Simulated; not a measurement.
# Relaxation around Se on the O site in Al₂O₃

Se on the O site in Al₂O₃, a crystal with space group R3̄c: charge state −1, in a supercell of 80 atoms whose total spin moment was set to 1 μB. The atoms were relaxed with PBEsol.

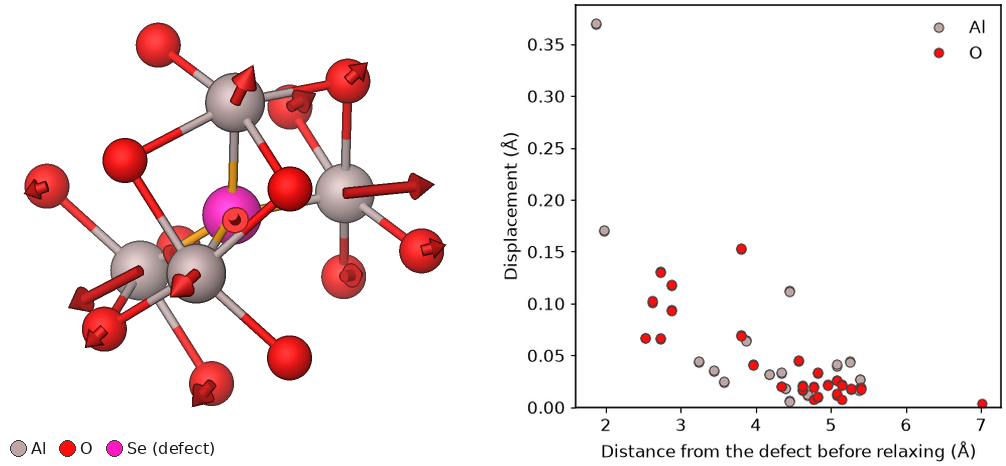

Left: the surroundings of the defect before relaxing, with arrows 4 times as long as the displacements. Right: how far each other atom moves.

The nearest neighbours of the Se atom are four Al. Their distance from it grows from 1.92 to 2.20 Å on average. Se itself leaves the site's centre by 0.16 Å. The largest displacement of another atom is 0.37 Å; beyond 4.8 Å, half the shortest distance between a defect and its periodic image, no atom moves by more than 0.05 Å.

Measured cost: 99 s on 4 threads of Arm Neoverse V1, shared host (relaxation of atoms, PBEsol, spin-polarised, Al32SeO47, 80 atoms, charge -1, k-mesh 1×1×1, cutoff 420 eV).
